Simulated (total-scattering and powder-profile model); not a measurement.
# Peak widths in the powder pattern of P₃N₅: size and strain

P₃N₅, orthorhombic, space group Imm2 (No. 44); a = 2.613 Å, b = 12.872 Å and c = 4.400 Å. The lines were simulated for Mo Kα₁ and Kα₂ radiation with everything equal but the crystallites: large ones, ones of 100 nm and 50 nm, and ones with a microstrain of 0.2 %. The left panel shows the shape that the simulation gives one line, without its neighbours; the right one shows the widths of all lines. All widths are those of the Kα₁ line alone; the Kα₂ line beside it widens the peak that is measured.

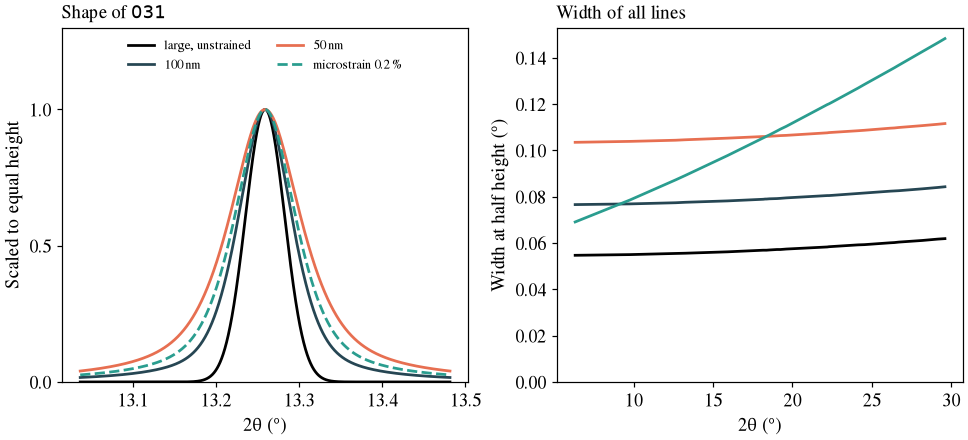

(031) at 13.3° is 0.056° wide for large, unstrained crystallites, which is the instrument's share, and 0.105° for crystallites of 50 nm. Scherrer's formula D = 0.9λ/(β cos θ), with the difference of 0.049° as β, gives 75 nm against the 50 nm put in; the two widths don't simply add, since the instrument's part is Gaussian and that of the size Lorentzian. Microstrain, a spread of the lattice constants, broadens lines by 4ε tan θ and so acts most at high angles (0.069° to 0.148° wide over this range at 0.2 %), while the size broadens them by 1/cos θ, nearly evenly at low angles. That difference tells the two apart.
